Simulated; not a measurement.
# How the magnetic order of MnGaGe melts

MnGaGe (space group P4/nmm, No. 129), a = 3.946 Å and c = 5.911 Å. Classical Heisenberg spins (768 of them), simulated by Monte Carlo with exchange couplings computed with PBEsol.

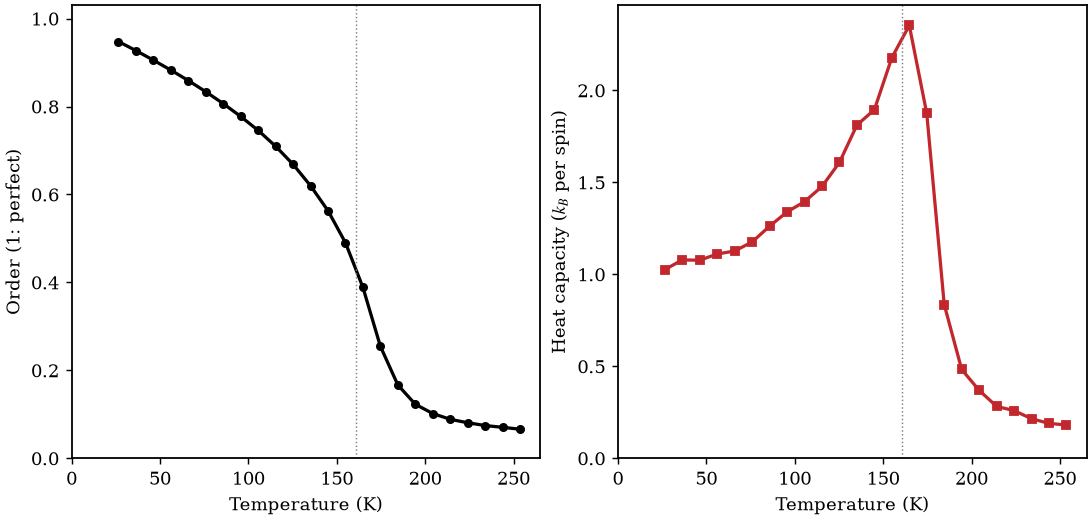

The heat capacity peaks near 161 K, where the ferromagnetic order breaks down; the grid of temperatures makes this uncertain by some 10 K. Mean-field theory with the same couplings puts the transition at 222 K, about 40 % higher, because it leaves out the fluctuations of neighbouring spins. Couplings and temperature belong to the order that was computed; the real material may order differently. Above the peak a little order remains because the simulated piece of crystal is finite, and the scatter of the points is statistical. Towards low temperature the heat capacity tends to one k_B per spin, not to zero: the spins are classical vectors. A weak magnetic anisotropy is included.

Whether MnGaGe takes this structure at room conditions isn't tested here.

Run time: 40 min on 4 threads of Arm Neoverse V1, shared host (SCF, exchange couplings and bands, from a saved state, PBEsol, spin-polarised, MnGaGe, 6 atoms, k-mesh 10×10×6, cutoff 420 eV). The earlier runs whose files it reads are not counted.
